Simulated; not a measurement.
**Geometry relaxation of AlN**

System: AlN (P6₃mc, 4 atoms in the cell).
Method: DFT, PBE, plane-wave PAW, default files, scalar-relativistic, no spin polarisation.

The structure derives from an entry of the Crystallography Open Database. It belongs to a series of runs on one base structure; here: ions relaxed at fixed cell.

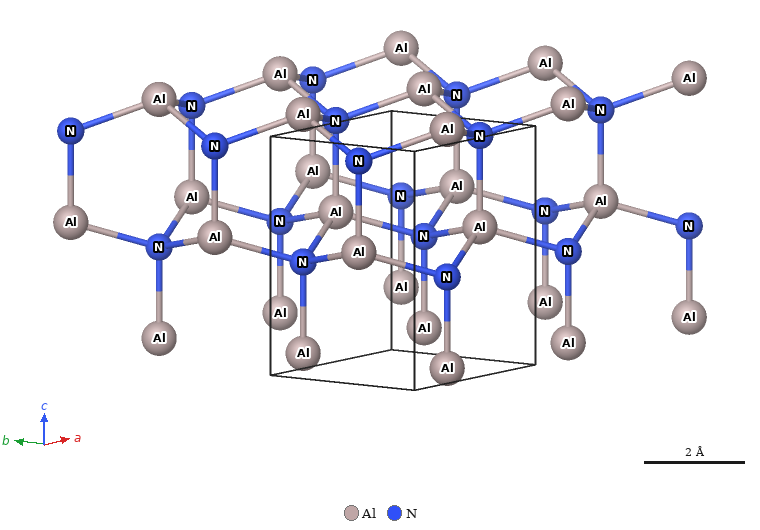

The starting structure (ball-and-stick view of the cell of the calculation, repeated 3 × 3 × 1, seen at an oblique angle). Near neighbours in the crystal (not all of them lie inside the picture): Al has 4 N at 1.89 to 1.90 Å; N has 4 Al at 1.89 to 1.90 Å.

The input:
```yaml
crystal:
  lattice:
    - [3.11, 0.0, 0.0]
    - [-1.555, 2.6933390058, 0.0]
    - [0.0, 0.0, 4.98]
  atoms:
    - { symbol: Al, position: [0.6666666667, 0.3333333333, 0.0] }
    - { symbol: Al, position: [0.3333333333, 0.6666666667, 0.5] }
    - { symbol: "N", position: [0.6666666667, 0.3333333333, 0.382] }
    - { symbol: "N", position: [0.3333333333, 0.6666666667, 0.882] }
kpoints:
  mp_grid: { grid: [12, 12, 7] }
scf:
  occupations: { method: fermi_dirac, width: 0.01 }
hamiltonian:
  xc: pbe
  pseudopotentials: { kind: paw }
output:
  forces: true
  stress: true
  populations: true
  efg:
    quadrupole_moments_barn: { Al: 0.1466, "N": 0.02044 }
    contact_densities: true
  write_density: true
  write_potential: true
  elf: true
  volumetric_format: npy
relax:
  f_tol: 0.02
  max_steps: 60
```

Run as:
```bash
dft run input.yaml --threads 1 --pin off --max-ram 3072MiB --backend cpu --events-out ev --progress --plain --runs-dir out
```

Output:
```
Warning: output.stress: scf.convergence.dr2_threshold = 1e-7 eV (the SCF's general default) is looser than the 4e-10 eV advised for a printed stress (1e-10 eV for each atom of the cell: 4). What an SCF threshold leaves in a stress goes as its square root, and in the free energy as the threshold itself, and one threshold admits the most on a small cell: of the crystals measured, under no hybrid functional and no lock of the moments, on runs that ended without the residual-converged pass, on stresses that held no estimate of that error, the worst erred by over 100 MPa in a component at 1e-7 eV an atom and by under 5 at 1e-10. Every solve of this run answers to scf.convergence.dr2_threshold, and the tensor of one is reported: a single SCF on the reported geometry and on this run's grids (its basis.xc_grid and basis.ecutrho_ratio typed), with scf.convergence.dr2_threshold at 4e-10 eV or tighter, prints it and tightens no other solve. Else set scf.convergence.dr2_threshold to 4e-10 eV or tighter. The threshold is an SCF's pass mark: one that does not reach it within its budget of iterations ends unconverged, or closes short of it on a stop that the run arms, and scf.convergence.dr2_threshold's page says what that costs each kind of run
Engine: dft, aarch64-unknown-linux-gnu
Pseudopotentials: kind: paw
Pseudopotential: Al, paw, valence charge 3, recommended cutoff 420 eV (normal), Al.paw
Pseudopotential: N, paw, valence charge 5, recommended cutoff 420 eV (normal), N.paw
Functional definition: PBE
  parameter kappa = 0.804
  parameter beta = 0.06672455060314922
  exchange = pbe_x(kappa = kappa, mu = beta*pi^2/3)
  correlation = pbe_c(beta = beta)
Crystal: 4 atoms, lattice volume = 41.714 Å³
Basis set: ecut = 420 eV, 809 PW (Γ), exchange–correlation on 48×48×72 points (8 copies of the dense FFT grid, shifted against one another)
Bands: 12, of which v1, the nominal top of the filled ones, is band 8 counted from 1 (7 counted from 0)
Symmetry: 12 space group operations
Space group: P63mc (ITA 186), of the structure as read, at distance tolerance 3.5e-5 Å
k-points: 76 of 1008 (time reversal used)
Non-local potential: Al, projectors of the file, l = 0: 2, l = 1: 2, l = 2: 1
Non-local potential: N, projectors of the file, l = 0: 2, l = 1: 2, l = 2: 1
PAW form: soft (Blöchl's): semilocal exchange-correlation on the pseudo side does not see the compensation charge
PAW one-centre angular grid: Al, 110 points (default); XC on 64 Gauss nodes
PAW one-centre angular grid: N, 110 points (default); XC on 64 Gauss nodes
Initial density: superposition of atomic densities (neutral atoms: chi_scale 0, normalization atom), corrected by the library's trained network
Initial wavefunctions: pseudopotential atomic-orbital guess
Functional: x = pbe(κ = 0.804, μ = 0.2195149727645171), c = pbe(β = 0.06672455060314922)
SCF iter   1: F=—  HF=-1848.496725 eV  |F-HF|=—  |Δ(HF+E_count)|=         —  Δρ=8.44e-4  dr2=1.51e-4  ethr=1.77e-3  ⟨swp⟩=6.4  Hψ=6288  notcnv=0
preconditioner: auto → none  [insulator: Δε(μ)=4.199 eV  Ē_g=13.143 eV  σ=0.010 eV  W_gap=1.00  n_scr=2 (ndim 8)  ℏωp=23.0 eV  f_vac=0.000  D(μ)=0.00/eV (n_scr^D=0)  ε∞_Penn≈4.1]
SCF iter   2: F=—  HF=-1848.496825 eV  |F-HF|=—  |Δ(HF+E_count)|=   9.99e-5  Δρ=4.00e-4  dr2=2.05e-5  ethr=9.42e-7  ⟨swp⟩=2.4  Hψ=2368  notcnv=0
iter 3 did not close the SCF: its close was put off for the readings that it lacked (scf_convergence_deferred on its scf_iter line)
SCF iter   3: F=-1848.496907 eV  HF=-1848.496904 eV  |F-HF|=2.69e-6  |Δ(HF+E_count)|=   7.91e-5  Δρ=7.95e-5  dr2=1.08e-6  ethr=1.28e-7  ⟨swp⟩=2.4  Hψ=1526  notcnv=0
iter 4 did not close the SCF: its close was put off for the readings that it lacked (scf_convergence_deferred on its scf_iter line)
SCF iter   4: F=-1848.496907 eV  HF=-1848.496907 eV  |F-HF|=1.32e-8  |Δ(HF+E_count)|=   3.02e-6  Δρ=8.97e-6  dr2=1.48e-8  ethr=6.77e-9  ⟨swp⟩=2.0  Hψ=1500  notcnv=0
iter 5 did not close the SCF: its close was put off for the readings that it lacked (scf_convergence_deferred on its scf_iter line)
SCF iter   5: F=-1848.496907 eV  HF=-1848.496907 eV  |F-HF|=1.37e-10  |Δ(HF+E_count)|=   1.54e-8  Δρ=1.42e-6  dr2=3.96e-10  ethr=9.25e-11  ⟨swp⟩=2.3  Hψ=1459  notcnv=0
SCF iter   6: F=-1848.496907 eV  HF=-1848.496907 eV  |F-HF|=9.09e-12  |Δ(HF+E_count)|=  4.09e-12  Δρ=2.11e-7  dr2=7.94e-12  ethr=2.47e-12  ⟨swp⟩=3.9  Hψ=4251  notcnv=0
SCF 1 converged in 6 iterations: F = -1848.496907 eV  dr2 = 7.94e-12
  greatest PAW one-centre occupation: 0.788 electrons in one spin orbital (limit 2), on the N atom at site 3 (counted from 0), in its partial waves of l = 0
relax step   1: F+E_penalty+E_count = -1848.49690710 eV  Δ(F+E_penalty+E_count) = +0.000e0 eV  max|allowed force component| = 7.937e-3 eV/Å  Δτ_max = 0.0000 Å  (6 SCF iters, dr2 threshold 1.00e-5 eV, accepted)
Initial density: handed on by an earlier stage of this run
Initial wavefunctions: those handed on with the density
iter 1 solved again at ethr=3.30e-11 eV; its pass at ethr=3.10e-3 eV (dr2=5.28e-9 eV) is discarded
SCF iter   1: F=—  HF=-1848.497104 eV  |F-HF|=—  |Δ(HF+E_count)|=         —  Δρ=6.75e-6  dr2=6.44e-9  ethr=3.30e-11  ⟨swp⟩=2.2  Hψ=4272  notcnv=0
preconditioner: auto → none  [insulator: Δε(μ)=4.203 eV  Ē_g=13.145 eV  σ=0.010 eV  W_gap=1.00  n_scr=2 (ndim 8)  ℏωp=23.0 eV  f_vac=0.000  D(μ)=0.00/eV (n_scr^D=0)  ε∞_Penn≈4.1]
SCF iter   2: F=—  HF=-1848.496907 eV  |F-HF|=—  |Δ(HF+E_count)|=   1.97e-4  Δρ=3.51e-6  dr2=2.15e-9  ethr=3.30e-11  ⟨swp⟩=4.4  Hψ=4977  notcnv=0
iter 3 did not close the SCF: its close was put off for the readings that it lacked (scf_convergence_deferred on its scf_iter line)
SCF iter   3: F=-1848.496907 eV  HF=-1848.496907 eV  |F-HF|=2.92e-10  |Δ(HF+E_count)|=  2.74e-10  Δρ=2.30e-6  dr2=8.32e-10  ethr=1.34e-11  ⟨swp⟩=1.0  Hψ=912  notcnv=0
iter 4 did not close the SCF: its close was put off for the readings that it lacked (scf_convergence_deferred on its scf_iter line)
SCF iter   4: F=-1848.496907 eV  HF=-1848.496907 eV  |F-HF|=1.42e-10  |Δ(HF+E_count)|=  2.12e-10  Δρ=1.39e-6  dr2=2.80e-10  ethr=5.20e-12  ⟨swp⟩=1.0  Hψ=912  notcnv=0
iter 5 did not close the SCF: its close was put off for the readings that it lacked (scf_convergence_deferred on its scf_iter line)
SCF iter   5: F=-1848.496907 eV  HF=-1848.496907 eV  |F-HF|=4.00e-11  |Δ(HF+E_count)|=  1.22e-10  Δρ=7.19e-7  dr2=7.38e-11  ethr=1.75e-12  ⟨swp⟩=1.0  Hψ=912  notcnv=0
SCF iter   6: F=-1848.496907 eV  HF=-1848.496907 eV  |F-HF|=1.11e-11  |Δ(HF+E_count)|=  3.39e-11  Δρ=3.86e-7  dr2=2.11e-11  ethr=1.00e-12  ⟨swp⟩=3.8  Hψ=3443  notcnv=0
SCF 2 converged in 6 iterations: F = -1848.496907 eV  dr2 = 2.11e-11
relax step   2: F+E_penalty+E_count = -1848.49690710 eV  Δ(F+E_penalty+E_count) = +0.000e0 eV  max|allowed force component| = 7.937e-3 eV/Å  Δτ_max = 0.0000 Å  (6 SCF iters, accepted)
```

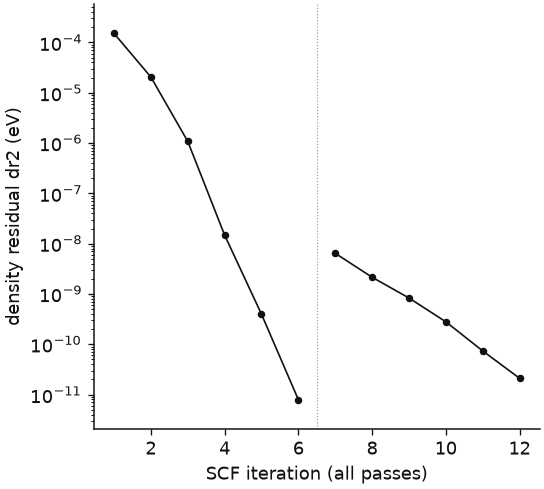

Convergence of the self-consistent field: density residual dr2 against the SCF iteration. The dotted lines part the SCF passes of the relaxation: geometry steps, rejected trials and re-solves on a re-selected basis. The passes take 6 and 6 iterations.

```
NSCF: frozen V_eff on 76 k-points
the band table was solved once a step of the walk had ended and its energy, with any forces and stress, was formed, with the checks that follow a solve (5596 applications of the Hamiltonian). They found nothing against the state; the energy, forces and stress were not computed again (output.eigenvalues in the input reference)
SCF converged after 6 iterations
Free energy (F): -1848.496907 eV
Harris-Foulkes:  -1848.496907 eV  (|F-HF|=1.11e-11)
Internal energy: -1848.496907 eV  (E = F + TS)
E sigma→0 (E₀):  -1848.496907 eV
Fermi energy:    9.274136 eV
--- Per-component energies (eV) ---
  E_band       = 30.667836
  E_kinetic    = 319.136371
  E_local      = -447.856878  (includes V_loc(G=0)·N_el)
  E_nonlocal   = 110.878255
  E_hartree    = 155.565639
  E_xc         = -203.779979
  E_vxc        = -216.065458  (∫ρ·V_xc dr)
  E_paw        = -1190.348711  (= ΣΔE_a)
  E_vpaw       = -46.555923  (= ΣTr[D̂ρ^β])
  E_aug_tail   = 0.000194  (compensation charges beyond the density's cutoff)
  E_ewald      = -592.091798
  E_smearing   = -0.000000  (= −TS)
  E_closure    = 0.000000  (closes the sum)
  Σ components = -1848.496907   (vs F -1848.496907, Δ=0.00e0)
--- Forces (eV/Å), atoms counted from 1 ---
  atom   1  Al    -0.00000000     0.00000000     0.00792691
  atom   2  Al     0.00000000     0.00000000     0.00792691
  atom   3  N      0.00000000     0.00000000    -0.00794644
  atom   4  N      0.00000000     0.00000000    -0.00794644
  max |Σ_I F_I| component: 3.91e-5 eV/Å
--- Stress (GPa, compression-positive) ---
        4.177054       0.000000       0.000000
        0.000000       4.177054       0.000000
        0.000000       0.000000       4.033128
  P = ⅓ Tr σ = 4.1291 GPa (41.291 kbar)
--- PAW observables at the nuclei: V_zz in 10²¹ V/m², potentials from the cell's mean, atoms counted from 1 ---
  atom   1  Al V_zz =    +0.505979   η = 0.0000   by run symmetry: allowed   C_q = +1.7936 MHz
            electrostatic potential = -1231.338514 V   contact ρ = 10081.564684 e/Å³
  atom   2  Al V_zz =    +0.505979   η = 0.0000   by run symmetry: allowed   C_q = +1.7936 MHz
            electrostatic potential = -1231.338514 V   contact ρ = 10081.564684 e/Å³
  atom   3  N  V_zz =    -0.001027   η = 0.0000   by run symmetry: allowed   C_q = -0.0005 MHz
            electrostatic potential = -516.708777 V   contact ρ = 1412.635089 e/Å³
  atom   4  N  V_zz =    -0.001027   η = 0.0000   by run symmetry: allowed   C_q = -0.0005 MHz
            electrostatic potential = -516.708777 V   contact ρ = 1412.635089 e/Å³
--- Band table (eV; the first three rows and the last of 76) ---
  k-point 0: bands = ["-8.0168", "-5.8718", "1.1786", "6.3013", "6.3013", "6.9492", "6.9492", "7.1719", "11.3752", "13.8433", "17.7902", "18.3345"]
  k-point 1: bands = ["-7.9386", "-6.0264", "1.4535", "6.3319", "6.3319", "6.7146", "6.9151", "6.9151", "11.7535", "13.8945", "17.6571", "18.3073"]
  k-point 2: bands = ["-7.7095", "-6.4152", "2.1968", "5.6764", "6.4174", "6.4174", "6.8212", "6.8212", "12.5499", "13.9733", "17.3945", "18.3168"]
  k-point 75: bands = ["-5.4765", "-5.4765", "2.3688", "2.3688", "3.0694", "3.5647", "6.3120", "6.3120", "14.1886", "14.9151", "15.0782", "15.0782"]
--- Relaxed structure (2 steps of the walk, 2 accepted, 0 SCFs on fresh bases) ---
  F+E_penalty+E_count = -1848.49690710 eV   max|allowed force component| = 7.937e-3 eV/Å
  atoms:
    - { symbol: Al, position: [0.6666666666666666, 0.3333333333333333, 0.0] }
    - { symbol: Al, position: [0.3333333333333333, 0.6666666666666666, 0.49999999999999994] }
    - { symbol: N, position: [0.6666666666666666, 0.3333333333333333, 0.382] }
    - { symbol: N, position: [0.3333333333333333, 0.6666666666666666, 0.8819999999999999] }
--- Löwdin populations: 4 sites ---
  site symbol       q [e]
     0     Al      1.9011
     1     Al      1.9011
     2      N      6.0349
     3      N      6.0349
  spilling = 0.008000 (of n_electrons = 16.000000)
```

File populations.tsv:
```
# site	symbol	l	j	q
# orbitals = lowdin
# n_electrons = 16.000000
# spilling = 0.008000
0	Al	0_3S	-	0.556209
0	Al	1_3P	-	1.344884
1	Al	0_3S	-	0.556209
1	Al	1_3P	-	1.344884
2	N	0_2S	-	1.397582
2	N	1_2P	-	4.637326
3	N	0_2S	-	1.397582
3	N	1_2P	-	4.637326
```

File rho_z.tsv:
```
# z_ang	rho[e/angstrom^3]
# format = dft-planar-average/11
# lattice	3.110000000	0.000000000	0.000000000
# lattice	-1.555000000	2.693339006	0.000000000
# lattice	0.000000000	0.000000000	4.980000000
# sites	4
# site	13	1.555000000	0.897779669	0.000000000
# site	13	0.000000000	1.795559337	2.490000000
# site	7	1.555000000	0.897779669	1.902360000
# site	7	0.000000000	1.795559337	4.392360000
0.000000	3.692357e-1
0.138333	2.729910e-1
0.276667	2.052131e-1
0.415000	1.635790e-1
0.553333	1.444522e-1
0.691667	1.431643e-1
0.830000	1.558205e-1
0.968333	1.818071e-1
1.106667	2.250565e-1
1.245000	2.919330e-1
1.383333	3.882602e-1
1.521667	5.077840e-1
1.660000	6.214625e-1
1.798333	6.989100e-1
1.936667	7.281088e-1
2.075000	7.010294e-1
2.213333	6.144775e-1
2.351667	4.908892e-1
2.490000	3.692357e-1
2.628333	2.729910e-1
2.766667	2.052131e-1
2.905000	1.635790e-1
3.043333	1.444522e-1
3.181667	1.431643e-1
3.320000	1.558205e-1
3.458333	1.818071e-1
3.596667	2.250565e-1
3.735000	2.919330e-1
3.873333	3.882602e-1
4.011667	5.077840e-1
4.150000	6.214625e-1
4.288333	6.989100e-1
4.426667	7.281088e-1
4.565000	7.010294e-1
4.703333	6.144775e-1
4.841667	4.908892e-1
```

Trajectory as extended XYZ (Å, eV, eV/Å), 2 frames, from step=1 to step=2:
```
4
Lattice="3.1100 0.0000 0.0000 -1.5550 2.6933 0.0000 0.0000 0.0000 4.9800" Properties=species:S:1:pos:R:3:forces:R:3 step=1 energy=-1848.49691
Al    1.5550    0.8978    0.0000    0.0000   0.0000   0.0079
Al    0.0000    1.7956    2.4900    0.0000   0.0000   0.0079
N     1.5550    0.8978    1.9024    0.0000   0.0000  -0.0079
N     0.0000    1.7956    4.3924    0.0000   0.0000  -0.0079
4
Lattice="3.1100 0.0000 0.0000 -1.5550 2.6933 0.0000 0.0000 0.0000 4.9800" Properties=species:S:1:pos:R:3:forces:R:3 step=2 energy=-1848.49691
Al    1.5550    0.8978    0.0000    0.0000   0.0000   0.0079
Al    0.0000    1.7956    2.4900    0.0000   0.0000   0.0079
N     1.5550    0.8978    1.9024    0.0000   0.0000  -0.0079
N     0.0000    1.7956    4.3924    0.0000   0.0000  -0.0079
```

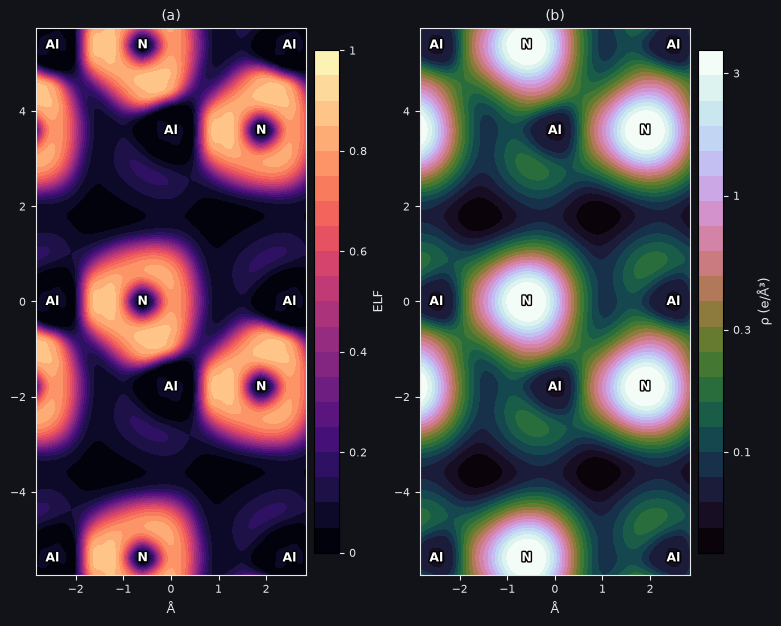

(a) electron localisation function; (b) valence charge density (pseudo) on the (110) plane of the conventional cell. The section cuts through Al and N sites. Away from the nuclei the density in this plane falls to 0.04 e/Å³ at its lowest. The fields are those of the smooth PAW valence density.

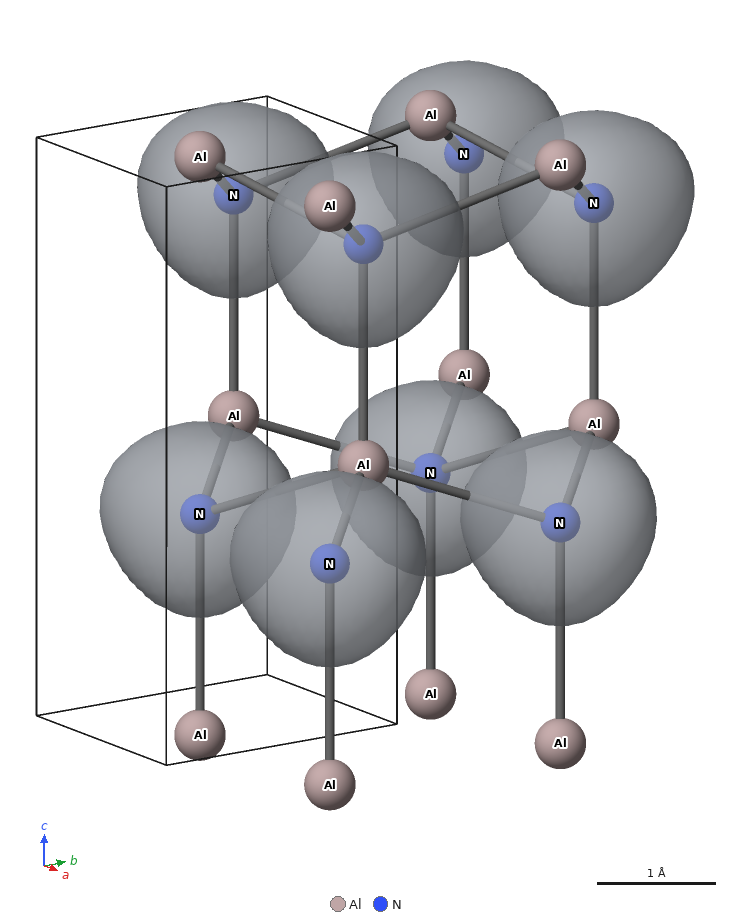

Isosurface of the valence pseudo-density at 0.8 e/Å³ (grey), seen slightly off an axis. Sticks mark near contacts. The outline is the cell set on symmetry axes. At this value the density breaks into separate islands; it holds about 50 % of the electrons treated as valence. It is pinched off along the Al–N (1.89 Å) contacts. On the grid the lowest density along these lines, outside the cores, is 0.57 e/Å³ (Al–N, 1.89 Å).

Summary:

| quantity | value |
| --- | --- |
| outcome | converged |
| space group (tolerance 0.01 Å) | P6₃mc (186) |
| electrons treated | 16 |
| free energy | −1848.4969 eV |
| Fermi energy | 9.274 eV |
| gap on the k-point mesh | 4.20 eV |
| pressure | 4.13 GPa |
| final volume | 41.71 Å³ |
| field gradient V_zz (10²¹ V/m²) | Al 0.51, Al 0.51, N −0.0010, N −0.0010 |
| largest force (length of the vector) at the end | 0.008 eV/Å |
| final cell | a = 3.110 Å, b = 3.110 Å, c = 4.980 Å, α = 90.00°, β = 90.00°, γ = 120.00° |
| hardware | 1 thread of Arm Neoverse N1, 54 GiB of memory available, shared host |
| wall time | 17 s |
| peak memory | 0.36 GiB |

Warnings of the run: the SCF threshold is looser than advised for the printed stress.
